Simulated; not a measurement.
# CoPdO2: 7 runs along one coordinate

System: CoPdO2 (R-3m, 4 atoms in the cell).
Method: Kohn-Sham DFT of a periodic cell, LDA, all-electron LAPW, scalar-relativistic, spin-polarised.

The 7 runs differ only in the geometry, by an even scaling of the cell at fixed fractional positions. The structure derives from a Materials Project entry.

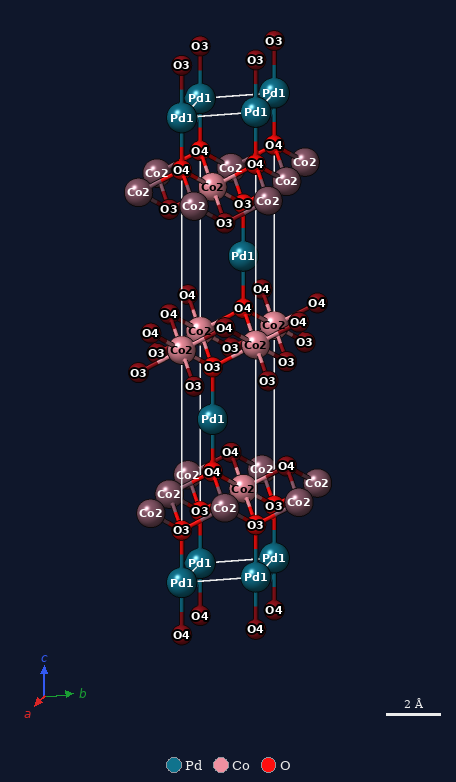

Figure 1. The structure of run 4 (ball-and-stick view of the cell 3 times as large as that of the calculation, set on its symmetry axes, seen slightly off an axis; neighbours outside the cell are drawn fainter; atoms are numbered from 1 in the order of the input).

**Input of run 4**
```yaml
crystal:
  lattice:
    - [1.4316899074, 0.8265865534, 5.9577715763]
    - [-1.4316899074, 0.8265865534, 5.9577715763]
    - [0.0, -1.6531731068, 5.9577715763]
  atoms:
    - { symbol: Pd, position: [0.0, 0.0, 0.0] }
    - { symbol: Co, position: [0.5, 0.5, 0.5], spin: 2.0 }
    - { symbol: O, position: [0.112476, 0.112476, 0.112476] }
    - { symbol: O, position: [0.887524, 0.887524, 0.887524] }
kpoints:
  mp_grid: { grid: [11, 11, 11] }
scf:
  occupations: { method: fermi_dirac, width: 0.05 }
hamiltonian:
  xc: lda
  pseudopotentials: { kind: all_electron, lapw: { basis_error: 0.002 } }
magnetization:
  spin_polarized: true
output:
  forces: true
  stress: true
  eigenvalues: true
```

Command:
```bash
dft run input.yaml --threads 4 --pin off --max-ram 12288MiB --backend cpu --events-out ev --progress --plain --runs-dir out
```

Lattice vectors (Å) and fractional positions of run 4:
```
   1.431690    0.826587    5.957772
  -1.431690    0.826587    5.957772
   0.000000   -1.653173    5.957772
Pd  0.000000  0.000000  0.000000
Co  0.500000  0.500000  0.500000
O   0.112476  0.112476  0.112476
O   0.887524  0.887524  0.887524
```

Run 3 differs from it as follows:
```diff
-    - [1.4316899074, 0.8265865534, 5.9577715763]
-    - [-1.4316899074, 0.8265865534, 5.9577715763]
-    - [0.0, -1.6531731068, 5.9577715763]
+    - [1.4220809608, 0.8210388255, 5.9177853274]
+    - [-1.4220809608, 0.8210388255, 5.9177853274]
+    - [0.0, -1.642077651, 5.9177853274]
```

**Results, with one run withheld**

```csv
run,volume per atom (Å³),"free energy per atom, from the lowest run given (meV)",pressure (GPa)
1,9.941,0.00,−4.67
2,10.153,9.46,−9.62
3,10.364,?,?
4,10.576,46.17,−17.82
5,10.787,71.98,−21.19
6,10.999,101.94,−24.14
7,11.210,135.55,−26.71
```

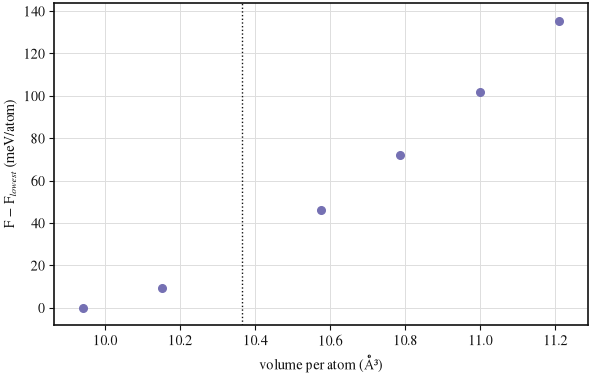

Figure 2. Free energy per atom of the runs given; the dotted line marks run 3.

Estimate the energy of run 3 from the others.

A cubic polynomial in V^(−2/3) (the Birch–Murnaghan form), fitted to the 6 runs given, misses them by at most 0.05 meV per atom. With x = V^(−2/3) − 0.20730 Å⁻², it reads F = 48.313 − 8690 x + 3.6071e+05 x² + 9.1264e+05 x³ (meV per atom). At run 3 it gives 25.07 meV per atom, and the run itself gives 25.11. The slope of the fit gives a pressure −dF/dV of −13.98 GPa there, and the run prints −13.99 GPa. The fit has no minimum inside this range.

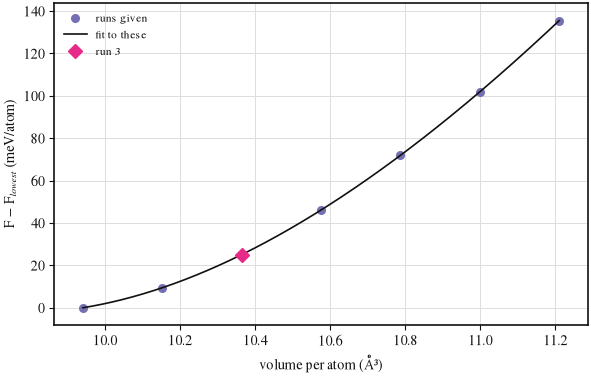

Figure 3. The fit and the withheld run.

**Output, shortened to warnings, some set-up lines, iterations and results (run 3)**
```
WARN: the starting moments were not kept: the SCF closed with an absolute magnetisation of 1.5e-6 μB, where they sum to 2 μB in size (1 site). That is at most 0.1 of that sum. Measured as dr2_m measures the in/out step, that magnetisation stands 2.8e-13 eV from none, at or under the dr2_threshold of 1.0e-7 eV: it is no larger than a step whose dr2_m would equal this threshold. The system may hold …
Basis set: ecut = 423.7710547872744 eV, 829 PW (Γ), FFT grids on a1−a3, a2−a3, a3, exchange–correlation at level 2
Symmetry: 12 space group operations
k-points: 146 of 1331
Initial density: superposition of atomic densities (chi_scale 0.1, normalization cell, long waves kept (reshape's long-wave potential 0.66 eV rms))
[...]
SCF iter   1: F=—  HF=-179110.726429 eV  |F-HF|=—  |Δ(HF+E_count)|=         —  Δρ=1.25e-1 (↑1.25e-1 ↓1.15e-1)  dr2=7.23e1  dr2_m=9.11e-2  M=1.438 μB ∫|m|=1.945 μB  β_m=0.30  …
SCF iter   2: F=—  HF=-179105.379166 eV  |F-HF|=—  |Δ(HF+E_count)|=    5.35e0  Δρ=6.71e-2 (↑6.71e-2 ↓4.73e-2)  dr2=4.83e-1  dr2_m=1.11e0  M=0.088 μB ∫|m|=0.293 μB  β_m=0.27  …
SCF iter   3: F=—  HF=-179104.512138 eV  |F-HF|=—  |Δ(HF+E_count)|=   8.67e-1  Δρ=5.04e-2 (↑4.15e-2 ↓5.04e-2)  dr2=2.41e0  dr2_m=6.55e-1  M=0.127 μB ∫|m|=0.312 μB  β_m=0.20  …
SCF iter   4: F=—  HF=-179104.434250 eV  |F-HF|=—  |Δ(HF+E_count)|=   7.79e-2  Δρ=3.65e-2 (↑3.65e-2 ↓3.62e-2)  dr2=1.48e0  dr2_m=3.82e-1  M=0.061 μB ∫|m|=0.212 μB  β_m=0.22  …
SCF iter   5: F=—  HF=-179104.231820 eV  |F-HF|=—  |Δ(HF+E_count)|=         —  Δρ=1.92e-2 (↑1.90e-2 ↓1.92e-2)  dr2=8.84e-1  dr2_m=8.17e-2  M=0.029 μB ∫|m|=0.110 μB  β_m=0.45  …
[... 9 lines ...]
SCF iter  15: F=—  HF=-179104.006778 eV  |F-HF|=—  |Δ(HF+E_count)|=   2.53e-7  Δρ=1.21e-5 (↑1.21e-5 ↓1.18e-5)  dr2=7.47e-7  dr2_m=1.03e-9  M=0.000 μB ∫|m|=0.000 μB  β_m=0.59  …
SCF iter  16: F=—  HF=-179104.006778 eV  |F-HF|=—  |Δ(HF+E_count)|=   1.41e-7  Δρ=3.09e-6 (↑3.09e-6 ↓2.80e-6)  dr2=1.91e-8  dr2_m=1.26e-10  M=0.000 μB ∫|m|=0.000 μB  β_m=0.79 …
SCF iter  17: F=—  HF=-179104.006778 eV  |F-HF|=—  |Δ(HF+E_count)|=   2.01e-9  Δρ=9.75e-7 (↑9.71e-7 ↓9.75e-7)  dr2=5.61e-9  dr2_m=5.25e-13  M=0.000 μB ∫|m|=0.000 μB  β_m=0.74 …
SCF iter  18: F=-179104.006778 eV  HF=-179104.006778 eV  |F-HF|=2.33e-10  |Δ(HF+E_count)|=   1.83e-9  Δρ=3.36e-7 (↑3.36e-7 ↓2.94e-7)  dr2=3.11e-10  dr2_m=7.53e-13  M=0.000 μB …
SCF 1 converged in 18 iterations: F = -179104.006778 eV  dr2 = 3.11e-10
WARN: the starting moments were not kept: the SCF closed with an absolute magnetisation of 1.5e-6 μB, where they sum to 2 μB in size (1 site). That is at most 0.1 of that sum. Measured as dr2_m measures the in/out step, that magnetisation stands 2.8e-13 eV from none, at or under the dr2_threshold …
SCF converged after 18 iterations
Magnetization: 0.0000 μB (34.5000 up, 34.5000 down)
Absolute magnetization: 0.0000 μB (∫|ρ↑−ρ↓|)
Spin contamination: 0.0000 ħ² per cell (⟨S²⟩ above its minimum at these occupations)
Per-site moments (μB) at R_I (Å): [(3.026752182222481e-7, 1.0731840693122048), (-5.957414295210128e-7, 1.0482544697783618), (2.1405180117284317e-7, 0.8548982487440032), (2.1405180117284317e-7, 0.8548982487440032)]
Free energy (F): -179104.006778 eV
Harris-Foulkes:  -179104.006778 eV  (|F-HF|=2.33e-10)
Internal energy: -179104.004195 eV  (E = F + TS)
E sigma→0 (E₀):  -179104.005486 eV
Entropy (-TS):   -0.002583 eV (-0.646 meV/atom)
Fermi energy:    14.914388 eV
--- Per-component energies (eV) ---
  E_band       = -9763.021322
  E_kinetic    = 185570.278057
  E_xc         = -5789.967067
  E_electrostatic = -358884.315185  (all electrons and nuclei)
  E_smearing   = -0.002583  (= −TS)
  E_closure    = 0.000000  (closes the sum)
[...]
```

Warnings of the run: some starting moments were not kept.

Timing: 7 timed runs behind this (LDA single point; inputs of 4 atoms) took 41 to 72 s of wall time each (median 49 s), on 4 threads of Intel Xeon 6975P-C (Granite Rapids). The hosts were shared, so the times are rough. The program was a development build.
